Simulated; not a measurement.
Run report: Md⁺, atomic calculation

- system: the Md⁺ ion in the configuration [Xe] 4f14 5d10 5f13 6s1 6p6 7s2 (high spin).
- method: scalar-relativistic Kohn-Sham, LDA (Slater exchange, Perdew-Wang correlation), spin-polarised, spherical densities, finite nucleus (the in-house radial solver)

### The input
```
Z 101
configuration [Xe] 4f14 5d10 5f13 6s1 6p6 7s2
relativity scalar-relativistic
functional lda,pw
spin polarised
nucleus finite rms 5.8921 fm
c 137.035999084
```

Energies in input and log are in hartree, lengths in bohr (the nuclear radius in fm).

### The program's output
```
1s      1   1.0000       -5369.74763945
2s      1   1.0000       -1042.33342740
2p      1   3.0000        -834.41179779
3s      1   1.0000        -271.05014710
3p      1   3.0000        -214.53508527
3d      1   5.0000        -172.32677342
4s      1   1.0000         -72.89363802
4p      1   3.0000         -54.50381423
4d      1   5.0000         -38.43250927
4f      1   7.0000         -22.26973398
5s      1   1.0000         -17.16226671
5p      1   3.0000         -11.22536713
5d      1   5.0000          -5.69299164
5f      1   7.0000          -0.68322550
6s      1   1.0000          -2.75572737
6p      1   3.0000          -1.37642323
7s      1   1.0000          -0.42398752
1s      2   1.0000       -5369.74334612
2s      2   1.0000       -1042.33076654
2p      2   3.0000        -834.40932827
3s      2   1.0000        -271.04264519
3p      2   3.0000        -214.52731145
3d      2   5.0000        -172.32006625
4s      2   1.0000         -72.88663782
4p      2   3.0000         -54.49677277
4d      2   5.0000         -38.42484189
4f      2   7.0000         -22.26063406
5s      2   1.0000         -17.14004832
5p      2   3.0000         -11.19817496
5d      2   5.0000          -5.65961964
5f      2   6.0000          -0.64424146
6s      2   0.0000          -2.71159242
6p      2   3.0000          -1.34333192
7s      2   1.0000          -0.42012240
Etot -35588.94329371028
Ekin 43708.678098229975
Encl -91790.79123604696
Eh 13036.781182060582
Exc -543.6113379538693
err 1.863223333392593e-08
it 15
```

### Orbitals

```csv
orbital,occupation,energy (eV),⟨r⟩ (bohr),outer maximum (bohr)
1s up,1,−146118.3,0.01181,0.00678
1s down,1,−146118.2,0.01181,0.00678
2s up,1,−28363.3,0.04953,0.0416
2s down,1,−28363.3,0.04953,0.0416
2p up,3,−22705.5,0.04752,0.0366
2p down,3,−22705.4,0.04752,0.0366
3s up,1,−7375.7,0.1282,0.119
3s down,1,−7375.4,0.1282,0.119
3p up,3,−5837.8,0.1346,0.124
3p down,3,−5837.6,0.1346,0.124
3d up,5,−4689.3,0.1231,0.102
3d down,5,−4689.1,0.1231,0.102
4s up,1,−1983.5,0.2750,0.263
4s down,1,−1983.3,0.2750,0.263
4p up,3,−1483.1,0.3005,0.286
4p down,3,−1482.9,0.3005,0.286
4d up,5,−1045.8,0.3104,0.288
4d down,5,−1045.6,0.3104,0.288
4f up,7,−605.990,0.2996,0.246
4f down,7,−605.743,0.2996,0.246
5s up,1,−467.009,0.5558,0.533
5s down,1,−466.404,0.5556,0.533
5p up,3,−305.458,0.6320,0.598
5p down,3,−304.718,0.6316,0.598
5d up,5,−154.914,0.7295,0.666
5d down,5,−154.006,0.7287,0.666
6s up,1,−74.987,1.218,1.11
6s down,0,−73.786,1.221,1.11
6p up,3,−37.454,1.543,1.36
6p down,3,−36.554,1.554,1.36
5f up,7,−18.592,1.050,0.804
5f down,6,−17.531,1.055,0.803
7s up,1,−11.537,3.220,2.82
7s down,1,−11.432,3.240,2.84
```

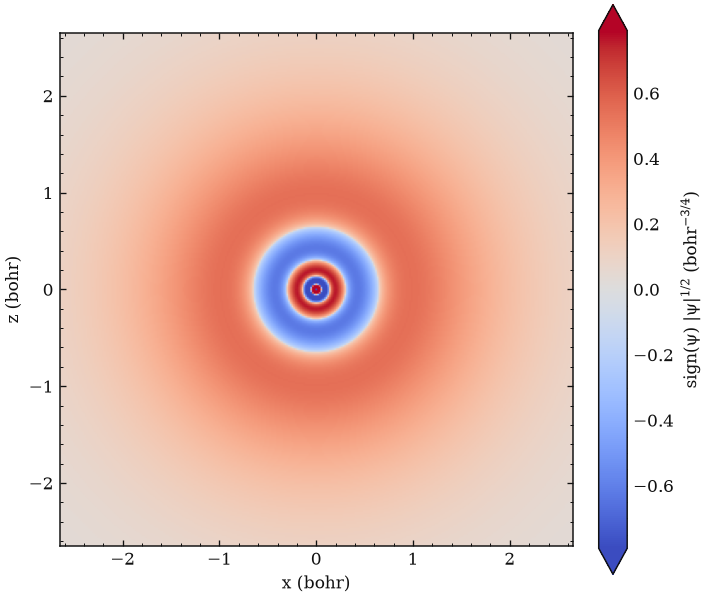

**Figure 1.** The 6s orbital of down spin. In the xz plane through the nucleus, the colour gives the signed square root of ψ. The radial function comes from the spherical calculation and is multiplied by a real spherical harmonic; the overall sign is chosen so that the largest lobe of P(r) is positive; at the scalar-relativistic level it is the large component. It has no angular node and 5 radial nodes, at r = 0.0129, 0.0542, 0.140, 0.306 and 0.649 bohr; only the outer 3 can be made out at this scale. The outermost maximum of P² lies at 1.11 bohr, ⟨r⟩ = 1.22 bohr, 90 % of the charge lies within 1.74 bohr, and the eigenvalue is −73.8 eV (the orbital is empty).

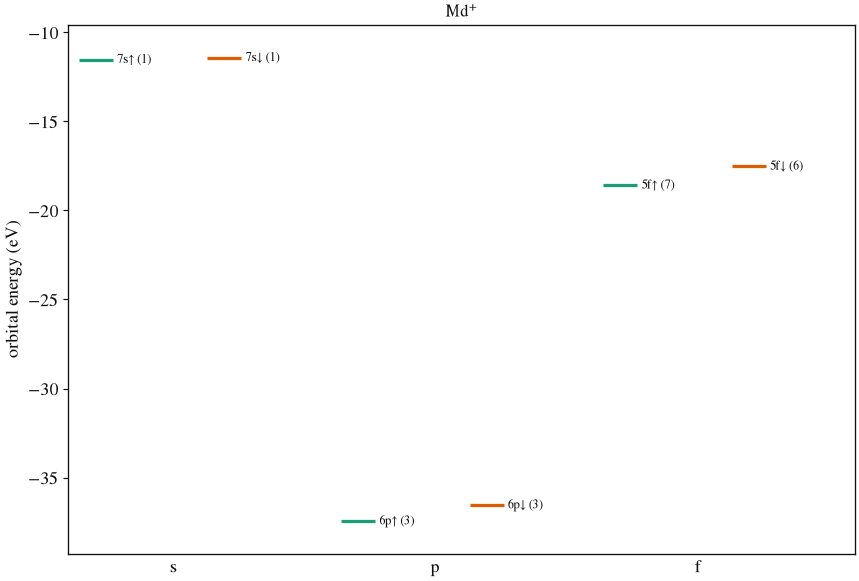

**Figure 2.** The outer levels are drawn by angular momentum (occupations in brackets, up spins at the left of each column and down spins at the right). The highest occupied level is 7s down at −11.4 eV. From the top down the occupied levels run 7s down (−11.4 eV), 7s up (−11.5 eV), 5f down (−17.5 eV), 5f up (−18.6 eV), 6p down (−36.6 eV), 6p up (−37.5 eV). The largest exchange splitting (down less up) among the shells drawn in both spins is that of 5f, 1.06 eV. The open 5f and 6s shells lie under a filled one.

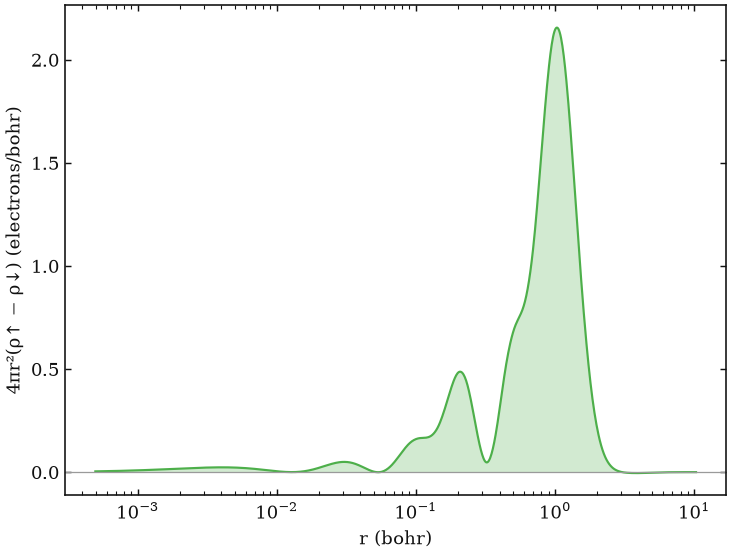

**Figure 3.** The radial spin density. The curve integrates to 2 unpaired electrons, held by 5f (+1) and 6s (+1). Its largest value, 2.16 electrons/bohr, lies near r = 1.0 bohr. Regions of the opposite sign hold 0.0096 electrons in all, from the polarisation of filled shells.

### Summary

- outcome: converged
- total energy: −35588.9433 hartree
- kinetic energy: 43708.6781 hartree
- electron–nucleus energy: −91790.7912 hartree
- Hartree energy: 13036.7812 hartree
- exchange–correlation energy: −543.611338 hartree
- radius at density 0.001 e/bohr³: 4.61 bohr
- SCF iterations: 15
- hardware: 1 CPU thread, shared host

Run time: the run behind this needed 0.32 s of wall time on one thread (processor not recorded).
